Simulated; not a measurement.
# Optical absorption of RbCl by PBEsol, r²SCAN and LDA

RbCl in the cubic space group Fm3̄m, with a = 6.548 Å. The same cell was run with PBEsol, r²SCAN and LDA on 10 × 10 × 10 k-points with the bands interpolated in between, for independent particles. The plot shows ε₂.

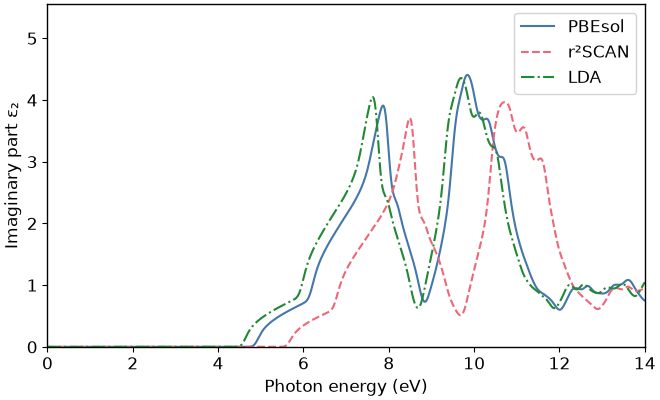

| functional | smallest vertical gap (eV) | ε∞ |
| --- | --- | --- |
| PBEsol | 4.89 | 2.65 |
| r²SCAN | 5.65 | 2.46 |
| LDA | 4.60 | 2.72 |

r²SCAN opens the widest vertical gap, 5.65 eV, 1.05 eV more than LDA, and has the lowest ε∞. No excitons are included, and in a crystal with so wide a gap they dominate the measured onset. Local fields are left out. All of these functionals as a rule give too small a gap.

Unless a measurement is named, the values are calculated.

What the underlying runs cost (SCF, optical response and bands, RbCl, 2 atoms, k-mesh 6×6×6, dense mesh 10×10×10), all on 4 threads of Intel Xeon Platinum 8259CL at 2.50GHz (Skylake/Cascade Lake), shared host:

| level | cutoff | wall time |
| --- | --- | --- |
| PBEsol | 420 eV | 7.5 s |
| LDA | 420 eV | 8 s |
| r2SCAN | 500 eV | 14 s |
